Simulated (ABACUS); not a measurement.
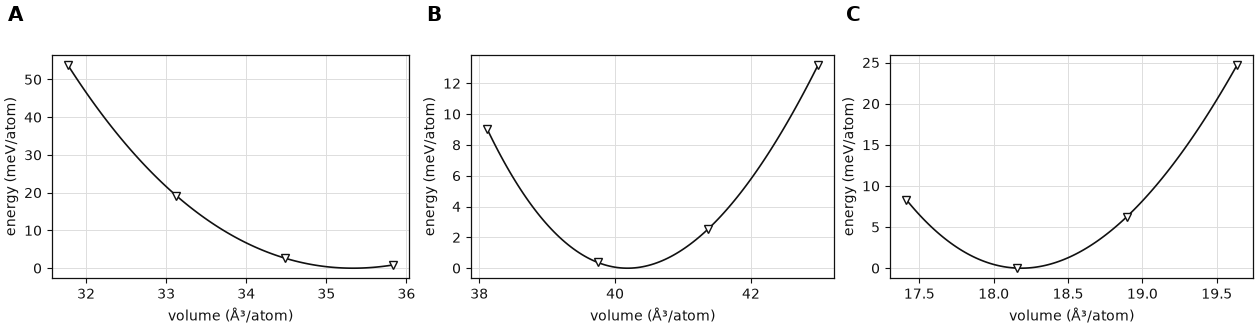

Each panel shows the energy against volume for one of these solids: Ge, I4_1/amd (No. 141); I, Fmmm (No. 69); Sn, Fd-3m (No. 227).

Computed with ABACUS 3.10.1: DFT in plane waves or numerical atomic orbitals with pseudopotentials, no spin polarisation; energies at scaled volumes of the given cell, shape and fractions fixed, counted from the fit's minimum, third-order Birch-Murnaghan fit. Level: revTPSS.

Match the panels to the solids.

Answer. A is Sn (energy from 0.85 meV/atom to 53.69 meV/atom, V0 35.33 Å³/atom, B0 39.9 GPa); B is I (energy from 0.38 meV/atom to 13.16 meV/atom, V0 40.18 Å³/atom, B0 24.6 GPa); C is Ge (energy from 0.01 meV/atom to 24.65 meV/atom, V0 18.18 Å³/atom, B0 76.4 GPa).

For Ge, limits of the calculation: shape and atomic fractions are frozen while scaling, which makes layered, chain and framework solids too stiff.

For I, limits of the calculation: shape and atomic fractions are frozen while scaling, which makes layered, chain and framework solids too stiff.

For Sn, limits of the calculation: coarse k mesh.

Cost: 15 timed runs behind this (revTPSS equation of state) took 17 s to 2.7 min of wall time each (median 39 s), on 4 MPI ranks of Intel Xeon Platinum 8375C (Ice Lake) or Intel Xeon Platinum 8488C (Sapphire Rapids). Launch command: `OMP_NUM_THREADS=1 mpirun -np 4 abacus > log`. The hosts were shared with other jobs, which can slow a run.
